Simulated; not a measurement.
# Capture of an electron: V_C(2) in CaC₂

A C vacancy (V_C(2)) in CaC₂ (C2/m), in a supercell of 48 atoms. It takes up an electron and goes from charge +1 to 0, without light: the energy goes into the lattice (r²SCAN curves).

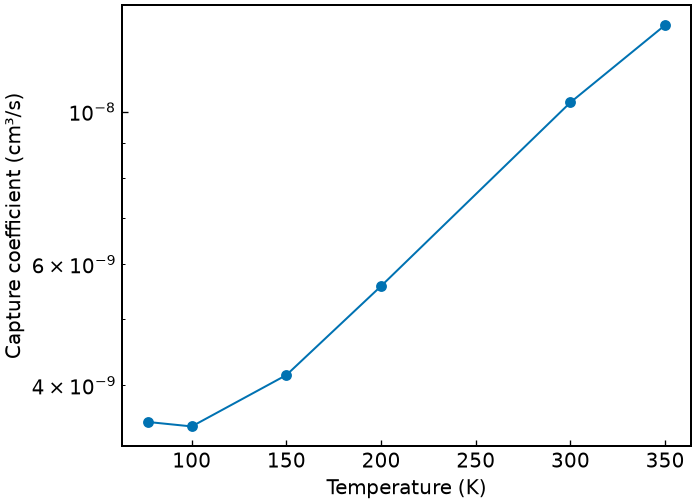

At 300 K the coefficient is 1.0 × 10⁻⁸ cm³/s. With 1 × 10¹⁵ such defects per cm³ a free electron would last about 9.7 × 10⁻⁸ s if nothing else caught it; capture with light isn't counted. From 77 to 350 K it changes by a factor of 3.8, upwards, as is usual for capture by vibrations. The rate allows for one effective coordinate of the defect and for a long-range polar vibration of the host, which can carry much of it. In r²SCAN each capture sets 1.28 eV free, which goes into vibrations. Such rates depend exponentially on the curves, so errors of a power of ten are common. Whether CaC₂ takes this structure at room conditions isn't tested here.

Unless a measurement is named, the values are calculated.

Measured cost of this study's runs, whether or not they are used above, all on 4 threads of Intel Xeon 6975P-C (Granite Rapids), shared host:

| run | level | formula | atoms | charge | k-mesh | cutoff | runs | wall time |
| --- | --- | --- | --- | --- | --- | --- | --- | --- |
| SCF | r2SCAN | CaC2 | 6 | 0 | 8×8×4 | 500 eV | 1 | 1.9 s |
| SCF | r2SCAN | CaC2 | 48 | 0 | 1×1×1 | 500 eV | 2 | 2.6 to 5.2 s each |
| relaxation of atoms | r2SCAN | CaC2 | 48 | 0 | 1×1×1 | 500 eV | 3 | 8.7 to 17 s each |
| relaxation of atoms | r2SCAN, spin-polarised | Ca16C31 | 47 | 0 to +1 | 1×1×1 | 500 eV | 2 | 49 s to 2.5 min each |
| relaxation of atoms | r2SCAN | Ca16C31 | 47 | 0 | 1×1×1 | 500 eV | 1 | 31 s |
| SCF and fields at the nuclei, from a saved state | r2SCAN, spin-polarised | Ca16C31 | 47 | 0 to +1 | 1×1×1 | 500 eV | 2 | 9.6 to 10 s each |
| SCF, from a saved state | r2SCAN | Ca16C31 | 47 | 0 | 1×1×1 | 500 eV | 2 | 3 to 7.7 s each |
| SCF and bands | r2SCAN | CaC2 | 6 | 0 | 8×8×4 | 500 eV | 2 | 6.6 to 6.9 s each |
| SCF, from a saved state | r2SCAN, spin-polarised | Ca16C31 | 47 | 0 to +1 | 1×1×1 | 500 eV to 820 eV | 20 | 4.3 to 37 s each |
| SCF | r2SCAN, spin-polarised | Ca16C31 | 47 | 0 | 1×1×1 | 820 eV | 1 | 44 s |
| SCF and states at listed k-points, from a saved state | r2SCAN | CaC2 | 6 | 0 | 8×8×4 | 500 eV | 1 | 1.5 s |
| capture-carriers (post-processing) | r2SCAN | Ca16C31 | 47 | 0 | – | – | 1 | 0.28 s |

Each time is that of one step. Some steps read the files of earlier runs, which need not all be listed here.
